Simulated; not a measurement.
```
CELL_PARAMETERS angstrom
6.32829 0.00000 0.00000
0.00000 6.32829 0.00000
0.00000 0.00000 6.32829
ATOMIC_POSITIONS crystal
Bi 0.00000 0.00000 0.00000
Bi 0.50000 0.50000 0.00000
Bi 0.50000 0.00000 0.50000
Bi 0.00000 0.50000 0.50000
Er 0.50000 0.00000 0.00000
Er 0.00000 0.50000 0.00000
Er 0.00000 0.00000 0.50000
Er 0.50000 0.50000 0.50000
```

Space group Fm-3m; the SCF solution may not be the lowest one; no Hubbard U on the f states and no spin–orbit coupling; spin-polarised.

Computed with Kohn-Sham DFT of a periodic cell, RPBE with D4, built-in PAW.

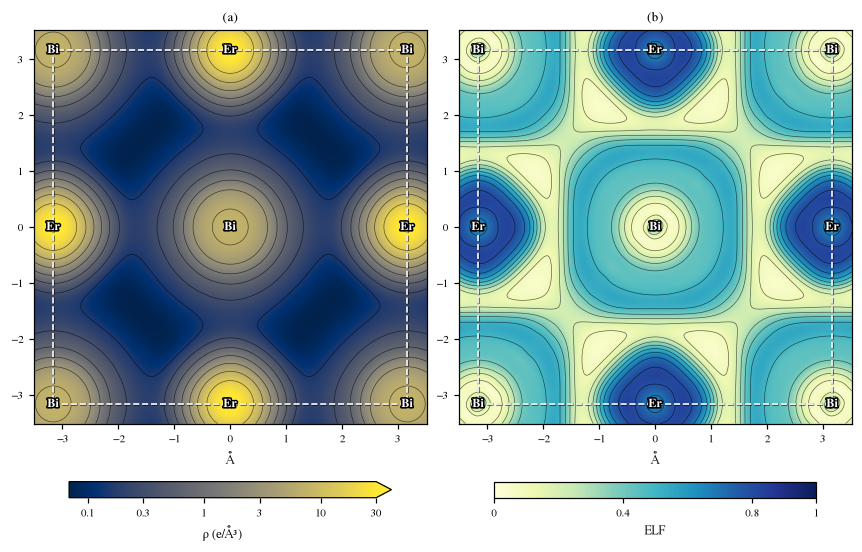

ErBi. (a) valence pseudo-density; (b) electron localisation function on the (100) plane of the conventional cell.

In a PAW calculation such maps are meaningful between the atoms, not at the nuclei.

**Read the bonding off the picture.**

Atoms in the plane: Bi and Er.
Er–Bi (3.16 Å): the density is about 0.21 e/Å³ at the midpoint; the ELF peaks at about 0.55 in the valence shell of Bi, 1.3 Å from its nucleus, and drops to about 0.15 between the two atoms: no localised pair shows between them.
Between the atoms the lowest density in this plane is 0.07 e/Å³.
The features right at Er lie inside the PAW spheres, where the map follows smoothed inner orbitals and isn't to be read closely.

**How are the moments arranged in this solution?**

Parallel moments, as they must be, since the calculation's own cell holds one magnetic site; site moments Er: +2.6 μB (×4) in one cell of 8 atoms.

Run time: the RPBE+D4 cell relaxation behind this (2 atoms in its input) took 29 s of wall time on 2 threads of Arm Neoverse N1, with a peak memory of 0.41 GiB. Launch command: `dft run input.yaml --threads 2 --pin off --max-ram 5632MiB --backend cpu --events-out ev --progress --plain --runs-dir out`. The host was shared, and the program was a development build.
